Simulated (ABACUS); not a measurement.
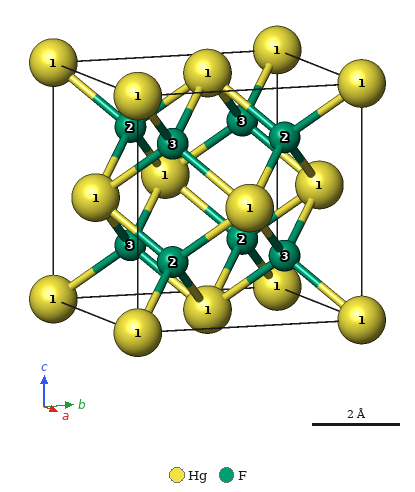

*The structure as given in the input (ball-and-stick view of the cell 4 times as large as that of the calculation, set on its symmetry axes, seen slightly off an axis; atoms are numbered from 1 in the order of the input). An atom can appear more than once, as a periodic image.*

# Band-structure run of HgF$_{2}$ (part 1 of 2)

- system: HgF$_{2}$ (Fm-3m, 3 atoms in the cell)
- method: Kohn-Sham DFT of a periodic cell, r2SCAN, SG15 ONCV 1.2 PBE, no spin polarisation (ABACUS 3.10.1)

The structure derives from an entry of the Crystallography Open Database. It belongs to a series of runs on one base structure; here: bands on the converged density.

## The input
```
INPUT_PARAMETERS
suffix              HgF2
calculation         nscf
basis_type          pw
pseudo_dir          ./
symmetry            -1
dft_functional      MGGA_X_R2SCAN+MGGA_C_R2SCAN
ecutwfc             97.0
pseudo_rcut         7
nspin               1
nbands              27
ks_solver           dav
smearing_method     fd
smearing_sigma      0.00367493
scf_thr             1e-08
scf_nmax            100
mixing_type         broyden
mixing_beta         0.7
mixing_tau          1
init_chg            file
pw_diag_thr         1e-07
out_band            1
kpar                4
```

## File STRU
```
ATOMIC_SPECIES
Hg 200.5920 Hg_ONCV_PBE-1.2.upf
F 18.9984 F_ONCV_PBE-1.2.upf

LATTICE_CONSTANT
1.8897261246

LATTICE_VECTORS
0.0000000000 2.7700000000 2.7700000000
2.7700000000 0.0000000000 2.7700000000
2.7700000000 2.7700000000 0.0000000000

ATOMIC_POSITIONS
Cartesian

Hg
0.0
1
0.0000000000 0.0000000000 0.0000000000 1 1 1

F
0.0
2
4.1550000000 4.1550000000 4.1550000000 1 1 1
1.3850000000 1.3850000000 1.3850000000 1 1 1
```

## File KPT
```
K_POINTS
12
Line
0.00000000 0.00000000 0.00000000 10 // G
0.50000000 0.00000000 0.50000000 10 // X
0.50000000 0.25000000 0.75000000 10 // W
0.37500000 0.37500000 0.75000000 10 // K
0.00000000 0.00000000 0.00000000 10 // G
0.50000000 0.50000000 0.50000000 10 // L
0.62500000 0.25000000 0.62500000 10 // U
0.50000000 0.25000000 0.75000000 10 // W
0.50000000 0.50000000 0.50000000 10 // L
0.37500000 0.37500000 0.75000000 1 // K
0.62500000 0.25000000 0.62500000 10 // U
0.50000000 0.00000000 0.50000000 1 // X
```

Run on 4 threads of Intel Xeon @ 2.50GHz (Skylake/Cascade Lake), 32 GiB of memory available, shared host.

Launch command:
```bash
OMP_NUM_THREADS=1 mpirun -np 4 abacus > log
```

## Output
```
ABACUS v3.10.1

               Atomic-orbital Based Ab-initio Computation at UStc

 ------------------------------------------------------------------------------------

 READING GENERAL INFORMATION
                           global_out_dir = OUT.HgF2/
                           global_in_card = INPUT
                               pseudo_dir = ./
                              orbital_dir =
                                    DSIZE = 4
                                    GSIZE = 1

 READING UNITCELL INFORMATION
                                    ntype = 2
                  lattice constant (Bohr) = 1.88973
              lattice constant (Angstrom) = 1

 READING ATOM TYPE 1
                               atom label = Hg
                      L=0, number of zeta = 1
                      L=1, number of zeta = 1
                      L=2, number of zeta = 1
             number of atom for this type = 1

 READING ATOM TYPE 2
                               atom label = F
                      L=0, number of zeta = 1
                      L=1, number of zeta = 1
                      L=2, number of zeta = 1
             number of atom for this type = 2

                        TOTAL ATOM NUMBER = 3
CARTESIAN COORDINATES ( UNIT =       1.889726124600 Bohr ).
    atom                   x                   y                   z     mag                  vx                  vy                  vz
tauc_Hg1            0.0000000000        0.0000000000        0.0000000000  0.0000        0.0000000000        0.0000000000        0.0000000000
tauc_F1            4.1550000000        4.1550000000        4.1550000000  0.0000        0.0000000000        0.0000000000        0.0000000000
tauc_F2            1.3850000000        1.3850000000        1.3850000000  0.0000        0.0000000000        0.0000000000        0.0000000000

                          Volume (Bohr^3) = 286.857
                             Volume (A^3) = 42.5078

 Lattice vectors: (Cartesian coordinate: in unit of a_0)
                   +0               +2.77               +2.77
                +2.77                  +0               +2.77
                +2.77               +2.77                  +0
 Reciprocal vectors: (Cartesian coordinate: in unit of 2 pi/a_0)
            -0.180505           +0.180505           +0.180505
            +0.180505           -0.180505           +0.180505
            +0.180505           +0.180505           -0.180505
 The esolver type has been set to : ksdft_pw

                PAO radial cut off (Bohr) = 7

 Read in pseudopotential file is Hg_ONCV_PBE-1.2.upf
                     pseudopotential type = NC
          exchange-correlation functional = PBE
                 nonlocal core correction = 0
                        valence electrons = 20
                                     lmax = 3
                           number of zeta = 0
                     number of projectors = 8
                           L of projector = 0
                           L of projector = 0
                           L of projector = 1
                           L of projector = 1
                           L of projector = 2
                           L of projector = 2
                           L of projector = 3
                           L of projector = 3
 XC functional updated to : MGGA_X_R2SCAN+MGGA_C_R2SCAN
          exchange-correlation functional = MGGA_X_R2SCAN+MGGA_C_R2SCAN
                PAO radial cut off (Bohr) = 7

 Read in pseudopotential file is F_ONCV_PBE-1.2.upf
                     pseudopotential type = NC
          exchange-correlation functional = PBE
                 nonlocal core correction = 0
                        valence electrons = 7
                                     lmax = 1
                           number of zeta = 0
                     number of projectors = 4
                           L of projector = 0
                           L of projector = 0
                           L of projector = 1
                           L of projector = 1
 XC functional updated to : MGGA_X_R2SCAN+MGGA_C_R2SCAN
          exchange-correlation functional = MGGA_X_R2SCAN+MGGA_C_R2SCAN
     initial pseudo atomic orbital number = 0

 SETUP THE ELECTRONS NUMBER
            electron number of element Hg = 20
      total electron number of element Hg = 20
             electron number of element F = 7
       total electron number of element F = 14
            AUTOSET number of electrons:  = 34
                           occupied bands = 17
                                   NBANDS = 27
                                   NLOCAL = 27

%%%%%%%%%%%%%%%%%%%%%%%%%%%%%%%%%%%%%%%%%%%%%%%%%%%%%%%%%%%%%%%%%%%%%%%%%%%%%%%%%%%%%%%%%%%%%%%%%%%%%%%%%%
 Warning: the number of valence electrons in pseudopotential > 12 for Hg: [Xe] 4f14 5d10 6s2
 Pseudopotentials with additional electrons can yield (more) accurate outcomes, but may be less efficient.
 If you're confident that your chosen pseudopotential is appropriate, you can safely ignore this warning.
%%%%%%%%%%%%%%%%%%%%%%%%%%%%%%%%%%%%%%%%%%%%%%%%%%%%%%%%%%%%%%%%%%%%%%%%%%%%%%%%%%%%%%%%%%%%%%%%%%%%%%%%%%

 SETUP THE PLANE WAVE BASIS
 energy cutoff for charge/potential (unit:Ry) = 388
            fft grid for charge/potential = [ 48, 48, 48 ]
                        fft grid division = [ 1, 1, 1 ]
        big fft grid for charge/potential = [ 48, 48, 48 ]
                                     nbxx = 110592
                                     nrxx = 110592

 SETUP PLANE WAVES FOR CHARGE/POTENTIAL
                    number of plane waves = 37117
                         number of sticks = 1483

 PARALLEL PW FOR CHARGE/POTENTIAL
     PROC   COLUMNS(POT)             PW
        1           1483          37117
 --------------- sum -------------------
        1           1483          37117
                            number of |g| = 362
                                  max |g| = 35.0585
                                  min |g| = 0

----------- Double Check Mixing Parameters Begin ------------
mixing_type: broyden
mixing_beta: 0.7
mixing_gg0: 1
mixing_gg0_min: 0.1
mixing_ndim: 8
----------- Double Check Mixing Parameters End ------------

 SETUP K-POINTS
                                    nspin = 1
                                   nkstot = 102
K-POINTS DIRECT COORDINATES
 KPOINTS    DIRECT_X    DIRECT_Y    DIRECT_Z  WEIGHT
       1  0.00000000  0.00000000  0.00000000  1.0000
       2  0.05000000  0.00000000  0.05000000  1.0000
       3  0.10000000  0.00000000  0.10000000  1.0000
       4  0.15000000  0.00000000  0.15000000  1.0000
       5  0.20000000  0.00000000  0.20000000  1.0000
       6  0.25000000  0.00000000  0.25000000  1.0000
       7  0.30000000  0.00000000  0.30000000  1.0000
       8  0.35000000  0.00000000  0.35000000  1.0000
       9  0.40000000  0.00000000  0.40000000  1.0000
      10  0.45000000  0.00000000  0.45000000  1.0000
      11  0.50000000  0.00000000  0.50000000  1.0000
      12  0.50000000  0.02500000  0.52500000  1.0000
      13  0.50000000  0.05000000  0.55000000  1.0000
      14  0.50000000  0.07500000  0.57500000  1.0000
      15  0.50000000  0.10000000  0.60000000  1.0000
      16  0.50000000  0.12500000  0.62500000  1.0000
      17  0.50000000  0.15000000  0.65000000  1.0000
      18  0.50000000  0.17500000  0.67500000  1.0000
      19  0.50000000  0.20000000  0.70000000  1.0000
      20  0.50000000  0.22500000  0.72500000  1.0000
      21  0.50000000  0.25000000  0.75000000  1.0000
      22  0.48750000  0.26250000  0.75000000  1.0000
      23  0.47500000  0.27500000  0.75000000  1.0000
      24  0.46250000  0.28750000  0.75000000  1.0000
      25  0.45000000  0.30000000  0.75000000  1.0000
      26  0.43750000  0.31250000  0.75000000  1.0000
      27  0.42500000  0.32500000  0.75000000  1.0000
      28  0.41250000  0.33750000  0.75000000  1.0000
      29  0.40000000  0.35000000  0.75000000  1.0000
      30  0.38750000  0.36250000  0.75000000  1.0000
[... 72 further k points ...]

           k-point number in this process = 26
       minimum distributed K point number = 25

[... K-POINTS CARTESIAN COORDINATES: 26 rows ...]

[... K-POINTS DIRECT COORDINATES: 26 rows ...]

 SETUP PLANE WAVES FOR WAVE FUNCTIONS
     energy cutoff for wavefunc (unit:Ry) = 97
              fft grid for wave functions = [ 48, 48, 48 ]
                    number of plane waves = 5673
                         number of sticks = 421

 PARALLEL PW FOR WAVE FUNCTIONS
     PROC   COLUMNS(POT)             PW
        1            421           5673
 --------------- sum -------------------
        1            421           5673

 SETUP NONLOCAL PSEUDOPOTENTIALS IN PLANE WAVE BASIS
 Hg non-local projectors:
 projector 1 L=0
 projector 2 L=0
 projector 3 L=1
 projector 4 L=1
 projector 5 L=2
 projector 6 L=2
 projector 7 L=3
 projector 8 L=3
 F non-local projectors:
 projector 1 L=0
 projector 2 L=0
 projector 3 L=1
 projector 4 L=1
      TOTAL NUMBER OF NONLOCAL PROJECTORS = 48

 Init Non-Local PseudoPotential table :
 Init Non-Local-Pseudopotential done.

                                     npwx = 4656

 -------------------------------------------
 NONSELF-CONSISTENT
 -------------------------------------------
                                 init_chg = file
 try to read charge from file
 Read in the charge density: OUT.HgF2//HgF2-CHARGE-DENSITY.restart
 try to read kinetic energy density from file
 Read in the kinetic energy density: OUT.HgF2//HgF2-TAU-DENSITY.restart

 PW ALGORITHM --------------- ION=   1  ELEC=   1--------------------------------

 k(1/102) Iter steps (avg)=20 threshold=1e-07
 k(2/102) Iter steps (avg)=21 threshold=1e-07
 k(3/102) Iter steps (avg)=19 threshold=1e-07
 k(4/102) Iter steps (avg)=20 threshold=1e-07
 k(5/102) Iter steps (avg)=18 threshold=1e-07
 k(6/102) Iter steps (avg)=18 threshold=1e-07
 k(7/102) Iter steps (avg)=17 threshold=1e-07
 k(8/102) Iter steps (avg)=21 threshold=1e-07
 k(9/102) Iter steps (avg)=26 threshold=1e-07
 k(10/102) Iter steps (avg)=27 threshold=1e-07
```
